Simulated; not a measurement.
# CdAu: vibrations against volume, part 2 of 2

Aim: for CdAu, find the equilibrium cell, relax to small forces and stress and follow the modes with volume.

DFT LDA, scalar-relativistic, plane waves, PAW.

## (4) A stricter relaxation, with the smearing for a metal

The COD cell was measured well above room temperature, so it is larger than a cold one.

Response runs need a geometry at rest under their own mesh and occupations; hence this stricter relaxation.

Contents of input.yaml:

```yaml
crystal:
  lattice:
    - [3.2800600245, 0.0, 0.0]
    - [0.0, 3.2800600245, 0.0]
    - [0.0, 0.0, 3.2800600245]
  atoms:
    - { symbol: Cd, position: [0.5, 0.5, 0.5] }
    - { symbol: Au, position: [0.0, 0.0, 0.0] }
basis:
  ecutwfc: 420
kpoints:
  mp_grid: { grid: [12, 12, 12] }
hamiltonian:
  xc: lda
scf:
  occupations: { method: fermi_dirac, width: 0.15 }
output:
  forces: true
  stress: true
  eigenvalues: true
relax:
  adjacent_minimum: "off"
  f_tol: 0.001
  max_steps: 60
  cell: { stress_tol: 0.01 }
```

Launch:

```bash
> dft run input.yaml --threads 1 --pin off --max-ram 3072MiB --backend cpu --events-out ev --progress --plain --runs-dir out
```

What it wrote, cut to the lines that bear on the results:

```text
Warning: RAYON_NUM_THREADS=1 ignored (pool sized by the plan → 1); use --threads N
[...]
Pseudopotentials: kind: paw
Pseudopotential: Cd, paw, valence charge 20, recommended cutoff 420 eV (normal), Cd.paw
Pseudopotential: Au, paw, valence charge 19, recommended cutoff 420 eV (normal), Au.paw
Functional definition: SPW92
[...]
Crystal: 2 atoms, lattice volume = 35.289 Å³
Basis set: ecut = 420 eV, 739 PW (Γ)
Bands: 24, of which v1, the nominal top of the filled ones, is band 20 counted from 1 (19 counted from 0)
Symmetry: 48 space group operations
Space group: Pm-3m (ITA 221), of the structure as read, at distance tolerance 3.3e-5 Å
k-points: 84 of 1728
[...]
SCF iter   1: F=—  HF=-20983.237444 eV  |F-HF|=—  |Δ(HF+E_count)|=         —  Δρ=8.77e-3  dr2=1.49e-2  ethr=1.77e-3  ⟨swp⟩=5.1  Hψ=7646  notcnv=0
[...]
Entropy (-TS):   -0.034627 eV (-17.313 meV/atom)
Fermi energy:    18.987973 eV
[...]
--- Forces (eV/Å), atoms counted from 1 ---
  atom   1  Cd     0.00000000    -0.00000000     0.00000000
  atom   2  Au    -0.00000000     0.00000000    -0.00000000
[...]
--- Stress (GPa, compression-positive) ---
       -0.000301      -0.000000       0.000000
       -0.000000      -0.000301       0.000000
        0.000000       0.000000      -0.000301
  P = ⅓ Tr σ = -0.0003 GPa (-0.003 kbar)
--- Band table (eV; the first three rows and the last of 84) ---
[... band rows left out ...]
[...]
--- Relaxed structure (3 steps of the walk, 2 accepted, 1 SCFs on fresh bases) ---
  F+E_penalty+E_count = -20983.23322400 eV   max|allowed force component| = 1.841e-29 eV/Å   (the final SCF, on the basis selected at the relaxed cell)
  cell:  # Å, volume = 35.3148 Å³
    - [3.2808426613419255, 0.0, 0.0]
    - [0.0, 3.2808426613419255, 0.0]
    - [0.0, 0.0, 3.2808426613419255]
  atoms:
    - { symbol: Cd, position: [0.5, 0.5, 0.5] }
    - { symbol: Au, position: [-4.450180452294802e-48, -4.450180452294802e-48, 1.1125451130737006e-48] }
```

It took 14 s on 1 thread of Arm Neoverse V1, shared host; peak memory 0.35 GiB.

Step by step:

| step | energy from step 1 (eV/cell) | largest force component (eV/Å) | pressure (GPa) | volume (Å³) |
| --- | --- | --- | --- | --- |
| 1 | 0.0000 | 0.0000 | 0.09 | 35.29 |
| 2 | 0.0000 | 0.0000 | -0.15 | 35.36 |
| 3 | 0.0000 | 0.0000 | 0.00 | 35.31 |
| 4 | 0.0000 | 0.0000 | 0.00 | 35.31 |

Step 1 is the start. Step 4 repeats the geometry before it on a plane-wave basis chosen anew for that cell, so its energy need not be comparable with the rows above. Step 2 was tried and not accepted.

|  | before | after | change |
| --- | --- | --- | --- |
| a (Å) | 3.280 | 3.281 | 0.0 % |
| b (Å) | 3.280 | 3.281 | 0.0 % |
| c (Å) | 3.280 | 3.281 | 0.0 % |
| volume (Å³/atom) | 17.64 | 17.66 | +0.1 % |
| shortest distance (Å) | 2.841 | 2.841 | 0.0 % |
| space group (0.01 Å) | Pm-3m | Pm-3m | same |

Forces and stress were held to the start's 48 operations: a distortion of lower symmetry was not tested.

## (5) Phonons at Γ, at rest

Contents of input.yaml:

```yaml
crystal:
  lattice:
    - [3.2808426613, 0.0, 0.0]
    - [0.0, 3.2808426613, 0.0]
    - [0.0, 0.0, 3.2808426613]
  atoms:
    - { symbol: Cd, position: [0.5, 0.5, 0.5] }
    - { symbol: Au, position: [0.0, 0.0, 0.0] }
basis:
  ecutwfc: 420
kpoints:
  mp_grid: { grid: [12, 12, 12] }
hamiltonian:
  xc: lda
scf:
  occupations: { method: fermi_dirac, width: 0.15 }
output:
  eigenvalues: true
phonons:
  method: dfpt
  eigenvectors: true
```

Launch:

```bash
> dft run input.yaml --threads 1 --pin off --max-ram 3072MiB --backend cpu --events-out ev --progress --plain --runs-dir out
```

What it wrote, cut to the lines that bear on the results:

```text
Warning: RAYON_NUM_THREADS=1 ignored (pool sized by the plan → 1); use --threads N
[...]
[... 4 set-up lines as earlier in the session ...]
[...]
Crystal: 2 atoms, lattice volume = 35.315 Å³
Basis set: ecut = 420 eV, 739 PW (Γ), exchange–correlation on 48×48×48 points (8 copies of the dense FFT grid, shifted against one another)
Bands: 24, of which v1, the nominal top of the filled ones, is band 20 counted from 1 (19 counted from 0)
[... 1 set-up line as earlier in the session ...]
k-points: 196 of 1728 (irreducible under 8 space group operations, time reversal used)
[...]
SCF iter   1: F=—  HF=-20983.237459 eV  |F-HF|=—  |Δ(HF+E_count)|=         —  Δρ=8.77e-3  dr2=1.50e-2  ethr=1.77e-3  ⟨swp⟩=5.1  Hψ=17751  notcnv=0
[...]
SCF iter   9: F=-20983.233224 eV  HF=-20983.233224 eV  |F-HF|=0.00e0  |Δ(HF+E_count)|=  3.64e-12  Δρ=5.46e-8  dr2=1.12e-12  ethr=1.00e-12  ⟨swp⟩=4.9  Hψ=17949  notcnv=0
[...]
SCF converged after 9 iterations
Free energy (F): -20983.233224 eV
[...]
E sigma→0 (E₀):  -20983.215911 eV
Entropy (-TS):   -0.034627 eV (-17.313 meV/atom)
Fermi energy:    18.987974 eV
[...]
--- Band table (eV; the first three rows and the last of 196) ---
[... band rows left out ...]
[...]
--- Phonons (Γ-DFPT): 2 representative perturbations + reference, on 196 of 1728 k-points (Σ response iterations 6) ---
  k mesh reduced under 8 symmetry operations, with k and −k counted as one. Each operation leaves every solved perturbation unchanged. A smaller set is not used because it would not reduce the number of displacements times k-points to solve
  ASR residual: 2.985e-4 → 0.000e0 eV/Å²; symmetrization residual: 6.947e-6 eV/Å²
  ASR residual per site (eV/Å²): 2.30e-4 2.98e-4
  Γ frequencies (cm⁻¹): 0.00 0.00 0.00 127.97 127.97 127.97
  non-analytic LO–TO correction: not included (Born effective charges unavailable; polar crystals: no LO–TO splitting at Γ)
```

Run time: 41 s. Hardware: 1 thread of Arm Neoverse V1, shared host; peak memory 0.7 GiB.

The optical modes at Γ, the three translations left out (i: imaginary):

```tsv
cm⁻¹	meV	modes
128	15.9	3
```

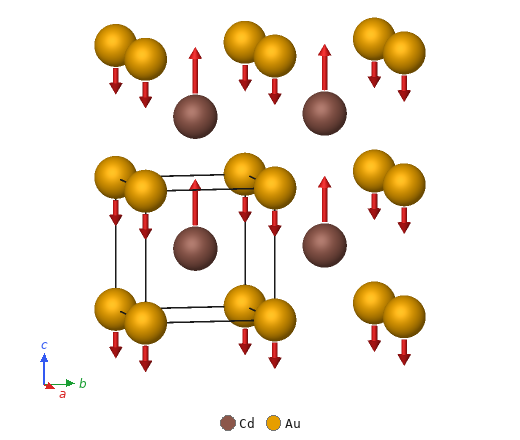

Displacements in the lowest optical mode (128 cm⁻¹), as red arrows in proportion to each atom's move. It is one member of a degenerate level, so its direction within the level is arbitrary.

## (6) The cell at 0.98 of its volume

Contents of input.yaml:

```yaml
crystal:
  lattice:
    - [3.2588229196, 0.0, 0.0]
    - [0.0, 3.2588229196, 0.0]
    - [0.0, 0.0, 3.2588229196]
  atoms:
    - { symbol: Cd, position: [0.5, 0.5, 0.5] }
    - { symbol: Au, position: [0.0, 0.0, 0.0] }
basis:
  ecutwfc: 420
kpoints:
  mp_grid: { grid: [12, 12, 12] }
hamiltonian:
  xc: lda
scf:
  occupations: { method: fermi_dirac, width: 0.15 }
output:
  forces: true
  stress: true
  eigenvalues: true
```

Launch:

```bash
> dft run input.yaml --threads 1 --pin off --max-ram 3072MiB --backend cpu --events-out ev --progress --plain --runs-dir out
```

What it wrote, cut to the lines that bear on the results:

```text
Warning: RAYON_NUM_THREADS=1 ignored (pool sized by the plan → 1); use --threads N
[...]
[... 4 set-up lines as earlier in the session ...]
[...]
Crystal: 2 atoms, lattice volume = 34.608 Å³
Basis set: ecut = 420 eV, 691 PW (Γ)
Bands: 24, of which v1, the nominal top of the filled ones, is band 20 counted from 1 (19 counted from 0)
[... 2 set-up lines as earlier in the session ...]
k-points: 84 of 1728
[...]
SCF iter   1: F=—  HF=-20983.231175 eV  |F-HF|=—  |Δ(HF+E_count)|=         —  Δρ=8.74e-3  dr2=1.42e-2  ethr=1.77e-3  ⟨swp⟩=5.0  Hψ=7632  notcnv=0
[...]
SCF iter   6: F=-20983.227124 eV  HF=-20983.227124 eV  |F-HF|=2.92e-8  |Δ(HF+E_count)|=   1.94e-7  Δρ=1.23e-5  dr2=3.86e-8  ethr=2.56e-10  ⟨swp⟩=5.2  Hψ=8172  notcnv=0
[...]
SCF converged after 6 iterations
Free energy (F): -20983.227124 eV
[...]
E sigma→0 (E₀):  -20983.210085 eV
Entropy (-TS):   -0.034077 eV (-17.039 meV/atom)
Fermi energy:    19.503148 eV
[...]
--- Forces (eV/Å), atoms counted from 1 ---
  atom   1  Cd     0.00000000    -0.00000000     0.00000000
  atom   2  Au     0.00000000    -0.00000000     0.00000000
[...]
--- Stress (GPa, compression-positive) ---
        2.833227      -0.000000       0.000000
       -0.000000       2.833227       0.000000
        0.000000       0.000000       2.833227
  P = ⅓ Tr σ = 2.8332 GPa (28.332 kbar)
--- Band table (eV; the first three rows and the last of 84) ---
  k-point 0: bands = ["-86.7260", "-83.2497", "-44.3849", "-44.3849", "-44.3849", "-38.0372", "-38.0372", "-38.0372", "9.1394", "9.7262", "9.7262", "10.6135", "10.6135", "10.6135", "14.2948", "14.2948", "15.7376", "15.7376", "15.7376", "24.2731", "24.2731", "24.2731", "28.2580", "31.9492"]
[...]
```

It took 3.3 s on 1 thread of Arm Neoverse V1, shared host; peak memory 0.33 GiB.

## (7) Phonons at Γ at 0.98 V

Edit input.yaml of step 6 so:

```diff
@@ -17,4 +17,5 @@
 output:
-  forces: true
-  stress: true
   eigenvalues: true
+phonons:
+  method: dfpt
+  eigenvectors: true
```

Launch:

```bash
> dft run input.yaml --threads 1 --pin off --max-ram 3072MiB --backend cpu --events-out ev --progress --plain --runs-dir out
```

What it wrote, cut to the lines that bear on the results:

```text
Warning: RAYON_NUM_THREADS=1 ignored (pool sized by the plan → 1); use --threads N
[...]
[... 4 set-up lines as earlier in the session ...]
[...]
Crystal: 2 atoms, lattice volume = 34.608 Å³
Basis set: ecut = 420 eV, 691 PW (Γ), exchange–correlation on 48×48×48 points (8 copies of the dense FFT grid, shifted against one another)
Bands: 24, of which v1, the nominal top of the filled ones, is band 20 counted from 1 (19 counted from 0)
[... 1 set-up line as earlier in the session ...]
k-points: 196 of 1728 (irreducible under 8 space group operations, time reversal used)
[...]
SCF iter   1: F=—  HF=-20983.231179 eV  |F-HF|=—  |Δ(HF+E_count)|=         —  Δρ=8.74e-3  dr2=1.42e-2  ethr=1.77e-3  ⟨swp⟩=5.0  Hψ=17758  notcnv=0
[...]
SCF iter   9: F=-20983.227124 eV  HF=-20983.227124 eV  |F-HF|=3.64e-12  |Δ(HF+E_count)|=    0.00e0  Δρ=4.96e-8  dr2=8.16e-13  ethr=1.00e-12  ⟨swp⟩=4.9  Hψ=17982  notcnv=0
[...]
SCF converged after 9 iterations
Free energy (F): -20983.227124 eV
[...]
E sigma→0 (E₀):  -20983.210086 eV
Entropy (-TS):   -0.034077 eV (-17.039 meV/atom)
Fermi energy:    19.503103 eV
[...]
--- Band table (eV; the first three rows and the last of 196) ---
[... band rows left out ...]
[...]
--- Phonons (Γ-DFPT): 2 representative perturbations + reference, on 196 of 1728 k-points (Σ response iterations 6) ---
  k mesh reduced under 8 symmetry operations, with k and −k counted as one. Each operation leaves every solved perturbation unchanged. A smaller set is not used because it would not reduce the number of displacements times k-points to solve
  ASR residual: 2.305e-4 → 0.000e0 eV/Å²; symmetrization residual: 1.249e-5 eV/Å²
  ASR residual per site (eV/Å²): 2.01e-4 2.30e-4
  Γ frequencies (cm⁻¹): 0.00 0.00 0.00 135.86 135.86 135.86
  non-analytic LO–TO correction: not included (Born effective charges unavailable; polar crystals: no LO–TO splitting at Γ)
```

Run time: 41 s. Hardware: 1 thread of Arm Neoverse V1, shared host; peak memory 0.68 GiB.

Optical levels at the zone centre, without the three acoustic modes (i: imaginary):

```tsv
cm⁻¹	THz	modes
136	4.07	3
```

## (8) The cell at 1.02 of its volume

Contents of input.yaml:

```yaml
crystal:
  lattice:
    - [3.3025707294, 0.0, 0.0]
    - [0.0, 3.3025707294, 0.0]
    - [0.0, 0.0, 3.3025707294]
  atoms:
    - { symbol: Cd, position: [0.5, 0.5, 0.5] }
    - { symbol: Au, position: [0.0, 0.0, 0.0] }
basis:
  ecutwfc: 420
kpoints:
  mp_grid: { grid: [12, 12, 12] }
hamiltonian:
  xc: lda
scf:
  occupations: { method: fermi_dirac, width: 0.15 }
output:
  forces: true
  stress: true
  eigenvalues: true
```

Launch:

```bash
> dft run input.yaml --threads 1 --pin off --max-ram 3072MiB --backend cpu --events-out ev --progress --plain --runs-dir out
```

What it wrote, cut to the lines that bear on the results:

```text
Warning: RAYON_NUM_THREADS=1 ignored (pool sized by the plan → 1); use --threads N
[...]
[... 4 set-up lines as earlier in the session ...]
[...]
Crystal: 2 atoms, lattice volume = 36.021 Å³
Basis set: ecut = 420 eV, 739 PW (Γ)
Bands: 24, of which v1, the nominal top of the filled ones, is band 20 counted from 1 (19 counted from 0)
[... 2 set-up lines as earlier in the session ...]
k-points: 84 of 1728
[...]
SCF iter   1: F=—  HF=-20983.232113 eV  |F-HF|=—  |Δ(HF+E_count)|=         —  Δρ=8.80e-3  dr2=1.57e-2  ethr=1.77e-3  ⟨swp⟩=5.1  Hψ=7627  notcnv=0
[...]
SCF iter   6: F=-20983.227639 eV  HF=-20983.227639 eV  |F-HF|=4.09e-8  |Δ(HF+E_count)|=   2.53e-7  Δρ=1.42e-5  dr2=5.37e-8  ethr=2.56e-10  ⟨swp⟩=5.2  Hψ=8238  notcnv=0
[...]
SCF converged after 6 iterations
Free energy (F): -20983.227639 eV
[...]
E sigma→0 (E₀):  -20983.210038 eV
Entropy (-TS):   -0.035202 eV (-17.601 meV/atom)
Fermi energy:    18.493766 eV
[...]
--- Forces (eV/Å), atoms counted from 1 ---
  atom   1  Cd     0.00000000    -0.00000000    -0.00000000
  atom   2  Au    -0.00000000     0.00000000     0.00000000
[...]
--- Stress (GPa, compression-positive) ---
       -2.480528       0.000000       0.000000
        0.000000      -2.480528       0.000000
        0.000000       0.000000      -2.480528
  P = ⅓ Tr σ = -2.4805 GPa (-24.805 kbar)
--- Band table (eV; the first three rows and the last of 84) ---
  k-point 0: bands = ["-87.5896", "-84.1536", "-45.2874", "-45.2874", "-45.2874", "-38.8970", "-38.8970", "-38.8970", "8.5205", "8.9430", "8.9430", "9.7380", "9.7380", "9.7380", "13.4632", "13.4632", "14.8208", "14.8208", "14.8208", "23.2297", "23.2297", "23.2297", "26.7743", "30.6238"]
[...]
```

Run time: 3.2 s. Hardware: 1 thread of Arm Neoverse V1, shared host; peak memory 0.33 GiB.

## (9) Phonons at Γ at 1.02 V

Edit input.yaml of step 8 so:

```diff
@@ -17,4 +17,5 @@
 output:
-  forces: true
-  stress: true
   eigenvalues: true
+phonons:
+  method: dfpt
+  eigenvectors: true
```

Launch:

```bash
> dft run input.yaml --threads 1 --pin off --max-ram 3072MiB --backend cpu --events-out ev --progress --plain --runs-dir out
```

What it wrote, cut to the lines that bear on the results:

```text
Warning: RAYON_NUM_THREADS=1 ignored (pool sized by the plan → 1); use --threads N
[...]
[... 4 set-up lines as earlier in the session ...]
[...]
Crystal: 2 atoms, lattice volume = 36.021 Å³
Basis set: ecut = 420 eV, 739 PW (Γ), exchange–correlation on 48×48×48 points (8 copies of the dense FFT grid, shifted against one another)
Bands: 24, of which v1, the nominal top of the filled ones, is band 20 counted from 1 (19 counted from 0)
[... 1 set-up line as earlier in the session ...]
k-points: 196 of 1728 (irreducible under 8 space group operations, time reversal used)
[...]
SCF iter   1: F=—  HF=-20983.232113 eV  |F-HF|=—  |Δ(HF+E_count)|=         —  Δρ=8.81e-3  dr2=1.57e-2  ethr=1.77e-3  ⟨swp⟩=5.1  Hψ=17812  notcnv=0
[...]
SCF iter   9: F=-20983.227640 eV  HF=-20983.227640 eV  |F-HF|=0.00e0  |Δ(HF+E_count)|=  1.09e-11  Δρ=5.78e-8  dr2=1.35e-12  ethr=1.00e-12  ⟨swp⟩=4.9  Hψ=17780  notcnv=0
[...]
SCF converged after 9 iterations
Free energy (F): -20983.227640 eV
[...]
E sigma→0 (E₀):  -20983.210039 eV
Entropy (-TS):   -0.035202 eV (-17.601 meV/atom)
Fermi energy:    18.493716 eV
[...]
--- Band table (eV; the first three rows and the last of 196) ---
[... band rows left out ...]
[...]
--- Phonons (Γ-DFPT): 2 representative perturbations + reference, on 196 of 1728 k-points (Σ response iterations 6) ---
  k mesh reduced under 8 symmetry operations, with k and −k counted as one. Each operation leaves every solved perturbation unchanged. A smaller set is not used because it would not reduce the number of displacements times k-points to solve
  ASR residual: 2.741e-4 → 0.000e0 eV/Å²; symmetrization residual: 1.668e-5 eV/Å²
  ASR residual per site (eV/Å²): 2.24e-4 2.74e-4
  Γ frequencies (cm⁻¹): 0.00 0.00 0.00 120.31 120.31 120.31
  non-analytic LO–TO correction: not included (Born effective charges unavailable; polar crystals: no LO–TO splitting at Γ)
```

Wall time 42 s (1 thread of Arm Neoverse V1, shared host); peak memory 0.7 GiB.

Optical levels at the zone centre, without the three acoustic modes (i: imaginary):

```tsv
cm⁻¹	meV	modes
120	14.9	3
```

## (10) Mode Grüneisen parameters

γ = −d ln ν / d ln V from the cells at 0.98 and 1.02 of the volume, modes matched by rank (crossings can mismatch them); frequencies in cm⁻¹:

```tsv
0.98 V	V	1.02 V	γ
136	128	120	3.04
```

The strained cells stand under 2.83 and -2.48 GPa, so B = −dP/d ln V ≈ 133 GPa.

## (11) Outcome

The summary covers parts 1 to 2. Changes of volume or cell count from the first structure of part 1.

| quantity | value |
| --- | --- |
| relaxed cell | a = 3.281 Å, b = 3.281 Å, c = 3.281 Å, α = 90.00°, β = 90.00°, γ = 90.00° |
| space group (0.01 Å) | Pm-3m (No. 221) |
| volume | 17.66 Å³/atom |
| formation energy (elements from runs with the same settings, not shown) | -0.19 eV/atom |
| optical modes at Γ | 128 cm⁻¹ |
| optical modes at Γ at 0.98 V | 136 cm⁻¹ |
| optical modes at Γ at 1.02 V | 120 cm⁻¹ |
| bulk modulus from the two pressures | 133 GPa |
| mode Grüneisen parameters | 3.04 to 3.04, mean 3.04 |

In words: The relaxed volume is 5.2 % smaller than at the start. LDA usually gives cells that are too small. No zone-centre mode is imaginary. That tests stability at Γ alone. All real modes stiffen on compression; these are zone-centre modes alone. Spin-orbit coupling is left out for Au. In a metal such response values depend on mesh and smearing, which were not converged here.
